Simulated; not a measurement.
# H_i (bond centre, by Br) in LiBr (Fm-3m), charge +1

One charge state (+1) of a hydrogen interstitial in LiBr (Fm-3m), run in a cell of 128 host atoms with 1 H put in.

Program: an electronic-structure code. Level of theory: plane-wave PAW DFT, PBE; relaxation and single points of a defect supercell at fixed charge in a uniform background. Results are calculated unless marked as measured.

## (1) Starting point

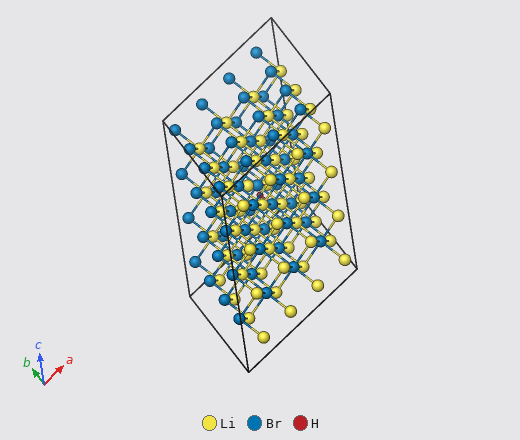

Start, viewed slightly off an axis; lithium yellow, bromine blue, hydrogen red. H lies hidden behind other atoms in this view.

The cell holds 129 atoms: 64 Li, 64 Br and 1 H. Cell: a = 15.581 Å, b = 15.581 Å, c = 15.581 Å, α = 60.0°, β = 60.0°, γ = 60.0°. It derives from LiBr (space group Fm-3m). Nearest the centre at fractional (0.312, 0.438, 0.688): H129 at 0.00 Å, Li55 at 1.38 Å, Br46 at 1.38 Å, Br16 at 3.08 Å, Br54 at 3.08 Å, Br48 at 3.08 Å, Br22 at 3.08 Å, Li47 at 3.08 Å. The cell carries charge +1.

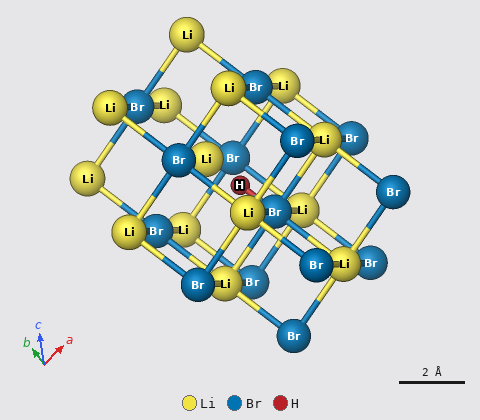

The atoms within 5 Å of the centre.

Known beforehand: the electronic dielectric constant, 3.56, and the static one, 12.63, from a response run on this crystal (DFPT, PBEsol) at that run's own cell.

The cell's shortest repeat is 15.6 Å.

## (2) Relaxing the atoms, PBE

Each atom starts 0.05 Å or so off its site in a random direction: a symmetric start keeps its symmetry, and would miss off-centre moves and Jahn–Teller distortions. Forces are taken at the zone centre alone. The cell holds 1 electron fewer than the neutral one, with a uniform background that keeps it neutral on the whole.

Contents of qp1.relax_smeared/input.yaml:

```yaml
crystal:
  lattice:
    - [0.0, 2.75444022, 2.75444022]
    - [2.75444022, 0.0, 2.75444022]
    - [2.75444022, 2.75444022, 0.0]
  atoms:
    - { symbol: Li, position: [0.0, 0.0, 0.0] }
    - { symbol: Br, position: [0.5, 0.5, 0.5] }
  supercell: [4, 4, 4]
  defects: [{ interstitial: { symbol: H, position: [0.3125, 0.4375, 0.6875] } }]
total_charge: 1
basis:
  ecutwfc: 420
  xc_grid: 2
hamiltonian:
  xc: pbe
kpoints:
  mp_grid: { grid: [1, 1, 1] }
scf:
  occupations: { method: fermi_dirac, width: 0.01 }
  max_iter: 60
output:
  forces: true
  charged_corrections: { epsilon: 3.56, static_epsilon: 12.63 }
relax:
  f_tol: 0.01
  max_steps: 80
  random_displacement: { amplitude: 0.05, seed: 7 }
checkpoint:
  write: "../qp1.relax_smeared.run"
  compress: false
  write_wavefunctions: true
  write_every: 100000
```

The run is started by

```console
$ dft run input.yaml --threads 4 --pin off --max-ram 7536MiB --backend cpu --events-out ev --progress --plain --runs-dir out
```

Numbers of over 12 decimals in the logs are rounded to 6 here.

The log of the run:

```text
[... repeated set-up lines and file paths are left out, and long positions are rounded to six places ...]
Engine: dft, x86_64-unknown-linux-gnu
Pseudopotentials: kind: paw
Pseudopotential: Li, paw, valence charge 3, recommended cutoff 420 eV (normal), Li.paw
Pseudopotential: Br, paw, valence charge 7, recommended cutoff 420 eV (normal), Br.paw
Pseudopotential: H, paw, valence charge 1, recommended cutoff 420 eV (normal), H.paw
Functional definition: PBE
  parameter kappa = 0.804
  parameter beta = 0.066725
  exchange = pbe_x(kappa = kappa, mu = beta*pi^2/3)
  correlation = pbe_c(beta = beta)
Crystal: 129 atoms, lattice volume = 2674.915 Å³
Basis set: ecut = 420 eV, 52201 PW (Γ), exchange–correlation on 216×216×216 points (8 copies of the dense FFT grid, shifted against one another)
Bands: 449, of which v1, the nominal top of the filled ones, is band 320 counted from 1 (319 counted from 0)
Symmetry: 1 space group operations
k-points: 1
Non-local potential: Li, projectors of the file, l = 0: 3, l = 1: 2, l = 2: 1
Non-local potential: Br, projectors of the file, l = 0: 2, l = 1: 2, l = 2: 2
Non-local potential: H, projectors of the file, l = 0: 2, l = 1: 1
PAW form: soft (Blöchl's): semilocal exchange-correlation on the pseudo side does not see the compensation charge
PAW one-centre angular grid: Li, 110 points (default); XC on 64 Gauss nodes
PAW one-centre angular grid: Br, 110 points (default); XC on 64 Gauss nodes
PAW one-centre angular grid: H, 110 points (default); XC on 64 Gauss nodes
Initial density: superposition of atomic densities (neutral atoms scaled as one to the charged cell's electrons: chi_scale 0, normalization atom), corrected by the library's trained network
Initial wavefunctions: pseudopotential atomic-orbital guess
Functional: x = pbe(κ = 0.804, μ = 0.219515), c = pbe(β = 0.066725)
SCF iter   1: F=—  HF=-191436.740016 eV  |F-HF|=—  |Δ(HF+E_count)|=         —  Δρ=2.41e-3  dr2=5.57e-1  ethr=1.77e-3  ⟨swp⟩=9.0  Hψ=2347  notcnv=0  defer=78
preconditioner: auto → Resta (q_TF=auto, 2.150 Å⁻¹)  ε∞=2.9  [insulator: Δε(μ)=2.874 eV  Ē_g=11.758 eV  σ=0.010 eV  W_gap=1.00  n_scr=458 (ndim 8)  ℏωp=16.2 eV  f_vac=0.000  D(μ)=0.00/eV (n_scr^D=0)  ε∞_Penn≈2.9]
SCF iter   2: F=—  HF=-191436.583047 eV  |F-HF|=—  |Δ(HF+E_count)|=   1.57e-1  Δρ=1.21e-3  dr2=1.19e-1  ethr=8.70e-5  ⟨swp⟩=4.0  Hψ=1042  notcnv=0  defer=123
SCF iter   3: F=—  HF=-191436.537489 eV  |F-HF|=—  |Δ(HF+E_count)|=   4.56e-2  Δρ=3.72e-4  dr2=6.78e-3  ethr=1.85e-5  ⟨swp⟩=4.0  Hψ=1046  notcnv=0  defer=123
SCF iter   4: F=—  HF=-191436.536526 eV  |F-HF|=—  |Δ(HF+E_count)|=   9.63e-4  Δρ=9.86e-5  dr2=3.97e-4  ethr=1.06e-6  ⟨swp⟩=3.0  Hψ=849  notcnv=0  defer=123
SCF iter   5: F=—  HF=-191436.537129 eV  |F-HF|=—  |Δ(HF+E_count)|=   6.02e-4  Δρ=2.40e-5  dr2=2.46e-5  ethr=6.20e-8  ⟨swp⟩=3.0  Hψ=707  notcnv=0  defer=123
SCF iter   6: F=-191436.537136 eV  HF=-191436.537136 eV  |F-HF|=5.97e-7  |Δ(HF+E_count)|=   7.08e-6  Δρ=5.94e-6  dr2=1.12e-6  ethr=3.91e-10  ⟨swp⟩=6.0  Hψ=1354  notcnv=0
SCF 1 converged in 6 iterations: F = -191436.537136 eV  dr2 = 1.12e-6
  greatest PAW one-centre occupation: 1.000 electrons in one spin orbital (limit 2), on the Li atom at site 54 (counted from 0), in its partial waves of l = 0
relax step   1: F+E_penalty+E_count = -191436.53713647 eV  Δ(F+E_penalty+E_count) = +0.000e0 eV  max|allowed force component| = 4.202e0 eV/Å  Δτ_max = 0.0000 Å  (6 SCF iters, dr2 threshold 2.50e-6 eV, accepted)
[... the SCF cycles and remarks between the steps are left out from here to the last step ...]
relax step   2: F+E_penalty+E_count = -191437.91790182 eV  Δ(F+E_penalty+E_count) = -1.381e0 eV  max|allowed force component| = 2.497e0 eV/Å  Δτ_max = 0.1935 Å  (5 SCF iters, dr2 threshold 1.00e-4 eV, accepted)
relax step   3: F+E_penalty+E_count = -191438.43068808 eV  Δ(F+E_penalty+E_count) = -5.128e-1 eV  max|allowed force component| = 1.864e0 eV/Å  Δτ_max = 0.2000 Å  (5 SCF iters, dr2 threshold 1.00e-4 eV, accepted)
relax step   4: F+E_penalty+E_count = -191438.75235465 eV  Δ(F+E_penalty+E_count) = -3.217e-1 eV  max|allowed force component| = 1.230e0 eV/Å  Δτ_max = 0.1949 Å  (4 SCF iters, dr2 threshold 1.00e-4 eV, accepted)
relax step   5: F+E_penalty+E_count = -191438.92868174 eV  Δ(F+E_penalty+E_count) = -1.763e-1 eV  max|allowed force component| = 7.064e-1 eV/Å  Δτ_max = 0.1948 Å  (4 SCF iters, dr2 threshold 1.00e-4 eV, accepted)
relax step   6: F+E_penalty+E_count = -191439.03338291 eV  Δ(F+E_penalty+E_count) = -1.047e-1 eV  max|allowed force component| = 3.150e-1 eV/Å  Δτ_max = 0.1949 Å  (4 SCF iters, dr2 threshold 1.00e-4 eV, accepted)
relax step   7: F+E_penalty+E_count = -191439.11487979 eV  Δ(F+E_penalty+E_count) = -8.150e-2 eV  max|allowed force component| = 1.444e-1 eV/Å  Δτ_max = 0.2000 Å  (5 SCF iters, dr2 threshold 1.97e-5 eV, accepted)
relax step   8: F+E_penalty+E_count = -191439.17416595 eV  Δ(F+E_penalty+E_count) = -5.929e-2 eV  max|allowed force component| = 8.587e-2 eV/Å  Δτ_max = 0.1950 Å  (5 SCF iters, dr2 threshold 4.15e-6 eV, accepted)
relax step   9: F+E_penalty+E_count = -191439.20498086 eV  Δ(F+E_penalty+E_count) = -3.081e-2 eV  max|allowed force component| = 8.642e-2 eV/Å  Δτ_max = 0.1944 Å  (6 SCF iters, dr2 threshold 1.55e-6 eV, accepted)
relax step  10: F+E_penalty+E_count = -191439.20779832 eV  Δ(F+E_penalty+E_count) = -2.817e-3 eV  max|allowed force component| = 9.757e-3 eV/Å  Δτ_max = 0.0569 Å  (5 SCF iters, dr2 threshold 2.64e-6 eV, accepted)
relax step  11: F+E_penalty+E_count = -191439.20779843 eV  Δ(F+E_penalty+E_count) = -1.095e-7 eV  max|allowed force component| = 9.790e-3 eV/Å  Δτ_max = 0.0000 Å  (3 SCF iters, accepted)
SCF iter   1: F=—  HF=-191439.207541 eV  |F-HF|=—  |Δ(HF+E_count)|=         —  Δρ=2.58e-4  dr2=2.02e-3  ethr=4.38e-6  ⟨swp⟩=7.0  Hψ=1577  notcnv=0  defer=90
SCF iter   2: F=—  HF=-191439.207281 eV  |F-HF|=—  |Δ(HF+E_count)|=   2.60e-4  Δρ=1.32e-4  dr2=3.70e-4  ethr=3.15e-7  ⟨swp⟩=2.0  Hψ=699  notcnv=0  defer=91
SCF iter   3: F=—  HF=-191439.207224 eV  |F-HF|=—  |Δ(HF+E_count)|=   5.69e-5  Δρ=2.86e-5  dr2=2.52e-5  ethr=5.79e-8  ⟨swp⟩=2.0  Hψ=632  notcnv=0  defer=91
SCF iter   4: F=—  HF=-191439.208035 eV  |F-HF|=—  |Δ(HF+E_count)|=   8.11e-4  Δρ=5.59e-6  dr2=9.20e-7  ethr=3.94e-9  ⟨swp⟩=3.0  Hψ=647  notcnv=0  defer=91
SCF iter   5: F=-191439.208035 eV  HF=-191439.208035 eV  |F-HF|=2.56e-9  |Δ(HF+E_count)|=   5.35e-7  Δρ=1.27e-6  dr2=6.31e-8  ethr=1.56e-11  ⟨swp⟩=5.0  Hψ=1467  notcnv=0
SCF 12 converged in 5 iterations: F = -191439.208035 eV  dr2 = 6.31e-8
relax step  12: F+E_penalty+E_count = -191439.20803505 eV  Δ(F+E_penalty+E_count) = -2.366e-4 eV  max|allowed force component| = 6.170e-3 eV/Å  Δτ_max = 0.0285 Å  (5 SCF iters, accepted)
NSCF: frozen V_eff on 1 k-points
the band table was solved once a step of the walk had ended and its energy, with any forces and stress, was formed, with the checks that follow a solve (2098 applications of the Hamiltonian). They found nothing against the state; [...]
SCF converged after 5 iterations
Free energy (F): -191439.208035 eV
Harris-Foulkes:  -191439.208035 eV  (|F-HF|=2.56e-9)
Internal energy: -191439.208035 eV  (E = F + TS)
E sigma→0 (E₀):  -191439.208035 eV
Fermi energy:    4.331269 eV
--- Per-component energies (eV) ---
  E_band       = -6557.370853
  E_kinetic    = 9966.089790
  E_local      = -20075.523663  (includes V_loc(G=0)·N_el)
  E_nonlocal   = 2374.558294
  E_hartree    = 5154.563023
  E_xc         = -17661.609246
  E_vxc        = -7573.596680  (∫ρ·V_xc dr)
  E_paw        = -145128.047776  (= ΣΔE_a)
  E_vpaw       = -1558.030087  (= ΣTr[D̂ρ^β])
  E_aug_tail   = -0.000562  (compensation charges beyond the density's cutoff)
  E_ewald      = -26069.237895
  E_smearing   = -0.000000  (= −TS)
  E_closure    = -0.000000  (closes the sum)
  E_deformation_potential = 10.533391  (in the stress; not in F)
  Σ components = -191439.208035   (vs F -191439.208035, Δ=0.00e0)
--- Forces (eV/Å), atoms counted from 1 ---
  atom   1  Li    -0.00087723     0.00034635    -0.00092581
  atom   2  Br     0.00070103    -0.00040454     0.00021832
  [... 13 atoms left out ...]
  atom  16  Br    -0.00133755    -0.00048821     0.00222500
  [... 5 atoms left out ...]
  atom  22  Br     0.00071755    -0.00021682    -0.00056925
  [... 23 atoms left out ...]
  atom  46  Br    -0.00449468     0.00347580    -0.00429338
  atom  47  Li     0.00029624    -0.00011644    -0.00036444
  atom  48  Br    -0.00043277    -0.00143555     0.00041380
  [... 5 atoms left out ...]
  atom  54  Br    -0.00055203     0.00186346     0.00010517
  atom  55  Li     0.00058153     0.00041246    -0.00135679
  [... 23 atoms left out ...]
  atom  79  Li     0.00063811    -0.00068114     0.00029058
  [... 5 atoms left out ...]
  atom  85  Li    -0.00118744     0.00042976     0.00074564
  [... 43 atoms left out ...]
  atom 129  H      0.00616957    -0.00301595    -0.00148825
  max |Σ_I F_I| component: 6.80e-5 eV/Å
--- Charged-cell corrections in eV (Makov–Payne, q = +1.000 e, ε = 12.630) ---
  F (periodic)     = -191439.208035  (uncorrected; the corrections below are reported, never added to it)
  E_corr1          = +0.118610  (monopole, q²α_M/2εL)
  F Makov-Payne    = -191439.089425  (F + E_corr1; no measured alignment; for a localised charge, not one spread in a band: unchecked)
  no potential alignment in this run, which stands beside a crystal: run the host's input off dft write-host-input, and read the two finished runs by dft place-levels (neither reads a slab, a wire or a sheet, whose cell leaves a vacuum)
--- Band table (eV) ---
  k-point 0: bands = ["-42.4987", "-42.4985", "-42.4407", "-42.4403", [... 441 left out ...] "10.8224", "10.8231", "10.8263", "10.8388"]
--- Relaxed structure (12 steps of the walk, 12 accepted, 0 SCFs on fresh bases) ---
  F+E_penalty+E_count = -191439.20803505 eV   max|allowed force component| = 6.170e-3 eV/Å
  atoms:
    - { symbol: Li, position: [-0.002933, -0.000298, 0.002944] }
    - { symbol: Br, position: [0.124464, 0.123896, 0.126180] }
    [... 13 atoms left out ...]
    - { symbol: Br, position: [0.121026, 0.371982, 0.879017] }
    [... 5 atoms left out ...]
    - { symbol: Br, position: [0.123254, 0.624124, 0.627608] }
    [... 23 atoms left out ...]
    - { symbol: Br, position: [0.374523, 0.389520, 0.625389] }
    - { symbol: Li, position: [0.237617, 0.239987, 0.762423] }
    - { symbol: Br, position: [0.372423, 0.374945, 0.876790] }
    [... 5 atoms left out ...]
    - { symbol: Br, position: [0.374607, 0.609627, 0.625389] }
    - { symbol: Li, position: [0.221361, 0.499677, 0.778563] }
    [... 23 atoms left out ...]
    - { symbol: Li, position: [0.505199, 0.244300, 0.756202] }
    [... 5 atoms left out ...]
    - { symbol: Li, position: [0.527689, 0.499749, 0.472204] }
    [... 43 atoms left out ...]
    - { symbol: H, position: [0.374839, 0.499429, 0.625320] }
```

The job ended after 3.7 min (4 threads of Intel Xeon Platinum 8259CL at 2.50GHz (Skylake/Cascade Lake), shared host; peak memory 3.7 GiB; 14 min of CPU time).

Relaxation path:

```
step  energy less that of the first step (eV)  largest force component (eV/Å)
   1                                   0.0000                          4.2019
   2                                  -1.3808                          2.4971
   3                                  -1.8936                          1.8637
   4                                  -2.2152                          1.2301
   5                                  -2.3915                          0.7064
   6                                  -2.4962                          0.3150
   7                                  -2.5777                          0.1444
   8                                  -2.6370                          0.0859
   9                                  -2.6678                          0.0864
  10                                  -2.6707                          0.0098
  11                                  -2.6707                          0.0098
  12                                  -2.6709                          0.0062
```

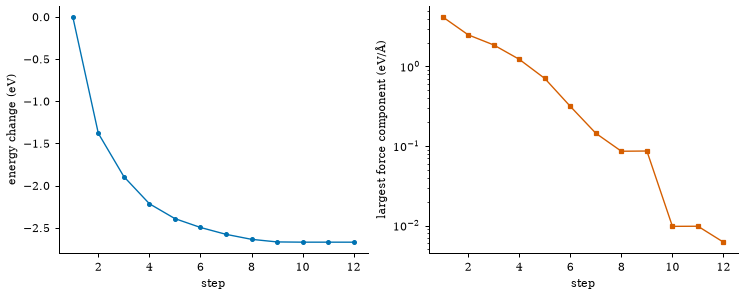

Energy and largest force along the relaxation.

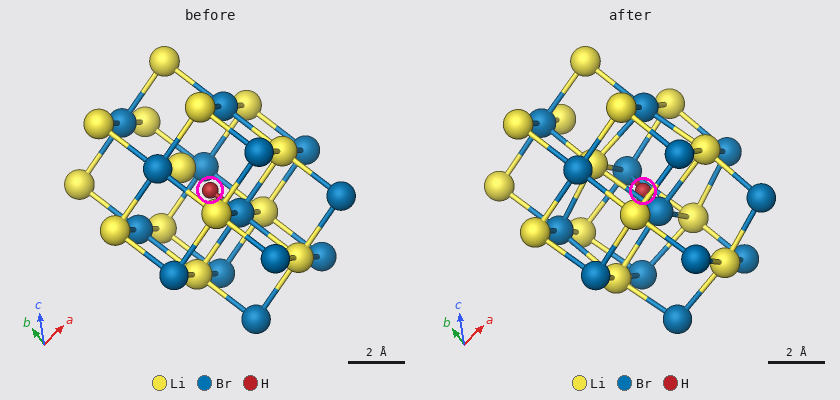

Before and after: the atoms that start within 5 Å of the centre. H129, which moves most, is ringed if it is among them.

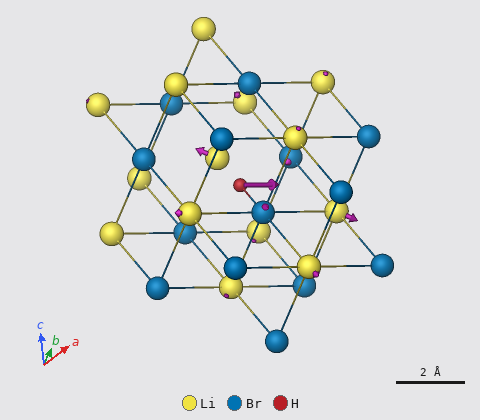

Displacements in the relaxation from the typed sites near the centre, scaled; the longest in the cell stands for 1.37 Å.

The atoms that moved most (Å, from the sites as typed, ahead of the random displacement):

```
atom      dx      dy      dz  length
H129  -0.004   0.002   1.368   1.368
Li55   0.310  -0.001  -0.320   0.445
Li85  -0.310  -0.001   0.301   0.433
Li47   0.025   0.000  -0.248   0.249
Li63   0.240   0.000  -0.034   0.242
Br54  -0.166   0.000  -0.175   0.241
Li77  -0.235   0.000   0.014   0.236
Li93  -0.024   0.000   0.228   0.229
```

The largest force component ends at 0.0062 eV/Å, within the tolerance of 0.01 eV/Å. The energy fell by 2.67 eV, counted from the randomly displaced start.

Neighbours of H129 at the end:

```
atom  distance (Å)
Br46         1.714
Br54         1.716
Li85         2.384
Li55         2.390
Br78         3.378
Br52         3.381
Br48         3.383
Br22         3.385
```

Among the atoms that came to bonding distance: Br54–H129 1.72 Å (from 3.08).

[end of part 1 of 2]

[Logs are printed without paths, hosts, clocks, repeated set-up lines and the standing remarks that a program may print on its own settings, such as how far it seeks lower states.]

[Hosts, paths, dates, database ids (printed as entryN), source tags and the programs' standing remarks are cut or masked in the printed files.]

[A defect's name tells the site on which it was built; relaxed atoms can leave that site.]

[For some hosts the program warned that the k-mesh of the response run may be too coarse for force constants and the static dielectric constant; such warnings are not shown here.]
